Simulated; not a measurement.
## Single-point calculation, with input and output: CH$_{3}$OSSi (charge −1)

The run: single-point calculation of CH$_{3}$OSSi, charge −1. Method and program: RKS r2SCAN-D4/def2-TZVPPD.

The geometry comes from this level: PBE0-D4/def2-TZVPD.

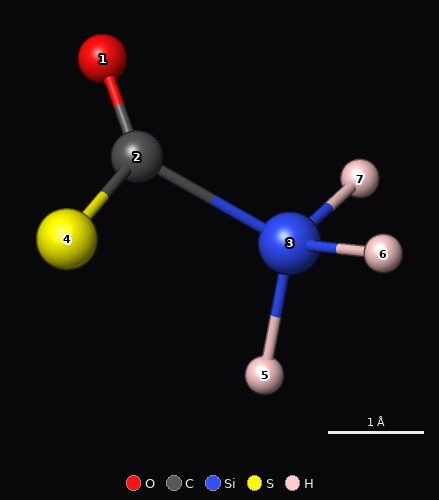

*The structure (ball-and-stick view, seen at a tilt; atoms are numbered from 1 in the order of the input).*

Bond lengths as drawn: C–O 1.23 Å, C–S 1.71 Å, C–Si 1.92 Å and H–Si 1.49 to 1.51 Å.

The input
```yaml
crystal:
  periodic: [false, false, false]
  atoms:
    - {symbol: O, position_ang: [-1.810247, -1.116727, 0.216572]}
    - {symbol: C, position_ang: [-0.636082, -0.984290, -0.113292]}
    - {symbol: Si, position_ang: [0.297231, 0.677647, 0.123349]}
    - {symbol: S, position_ang: [0.431925, -2.123507, -0.818491]}
    - {symbol: H, position_ang: [0.780536, 1.247775, -1.170310]}
    - {symbol: H, position_ang: [1.487503, 0.541458, 1.015899]}
    - {symbol: H, position_ang: [-0.550868, 1.757644, 0.746263]}
basis:
  gaussian: {orbitals: "def2-TZVPPD.json"}
total_charge: -1
hamiltonian: {xc: r2scan, dispersion: d4}
```

Machine: 2 threads of Arm Neoverse V2, 95 GiB of memory available, shared host.

Command:
```bash
dft run in.yaml --threads 2 --pin off --events-out ev --progress --plain --max-ram 4352MiB
```

The program's output
```
Functional definition: r2SCAN
  name "r2SCAN"
  cite "Furness, Kaplan, Ning, Perdew & Sun, J. Phys. Chem. Lett. 11, 8208 (2020) doi:10.1021/acs.jpclett.0c02405"
  cite "Furness, Kaplan, Ning, Perdew & Sun, J. Phys. Chem. Lett. 11, 9248 (2020) doi:10.1021/acs.jpclett.0c03077"
  parent r2scan
  parameter k0 = 0.174
  parameter k1 = 0.065
  parameter a1 = 4.9479
  exchange = r2scan_x(k0 = k0, k1 = k1, a1 = a1)
  correlation = r2scan_c
1158 factors; their error is unknown
mean field evaluation 1: about -21845.3739 eV, gradient 2.0e1 eV
mean field evaluation 2: about -21843.4353 eV, gradient 3.9e1 eV
mean field evaluation 4: about -21846.1892 eV, gradient 3.9e0 eV
mean field evaluation 8: about -21846.2322 eV, gradient 1.6e-1 eV
mean field evaluation 16: about -21846.2066 eV, gradient 2.1e-4 eV
mean field -21846.20656032 eV, -802.8332832012 hartree, gradient 6.4e-5 eV, S^2 0.000000; 0 other end points of the search recorded, 0 dependent functions left out
reference -21846.20658172 eV, -802.8332839877 hartree; 24, 24 occupied and 203, 203 virtual orbitals, 1158 factors
Total energy: -21846.25131957 eV, -802.8349280734 hartree
```

Results in brief

| quantity | value |
| --- | --- |
| outcome | converged |
| total energy | −21846.2513 eV |
| mean-field energy | −21846.2066 eV |
| dispersion energy | −0.0447 eV |
| SCF solution under orbital rotations | stable |
| wall time | 7 s (CPU time 13 s) |
| peak memory | 0.3 GiB |
